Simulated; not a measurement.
# HfFe₂: which moments are parallel?

HfFe₂, cubic, space group Fd3̄m (No. 227). Collinear spins, PBEsol. Red arrows stand for moments up, blue ones for moments down; the arrows' direction in space is only a way to draw them. Other atoms are drawn small. Thin lines mark a cell that repeats in the calculation.

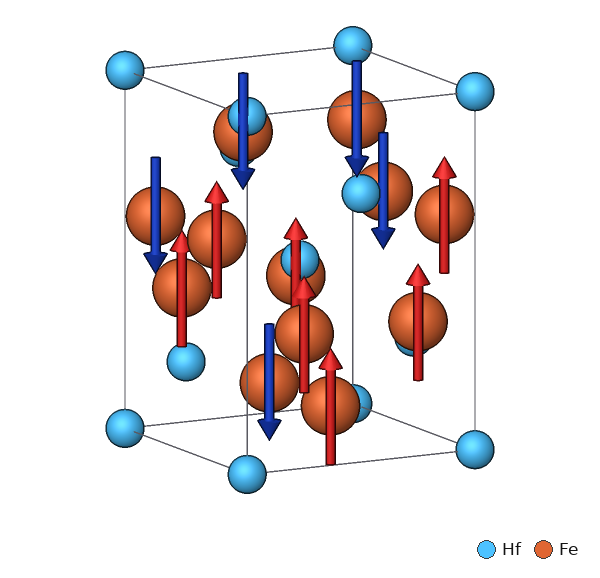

The Fe atoms carry 1.08 to 1.48 μB each, as the program attributes them to the atoms. Counted once each, as many moments point up as down, so the order is antiferromagnetic; the picture shows some atoms more than once. One run doesn't tell whether another order has a lower energy.

Measured cost: 4 min on 4 threads of Arm Neoverse V2, shared host (SCF, PBEsol, spin-polarised, HfFe2, 12 atoms, k-mesh 10×5×10, cutoff 420 eV).
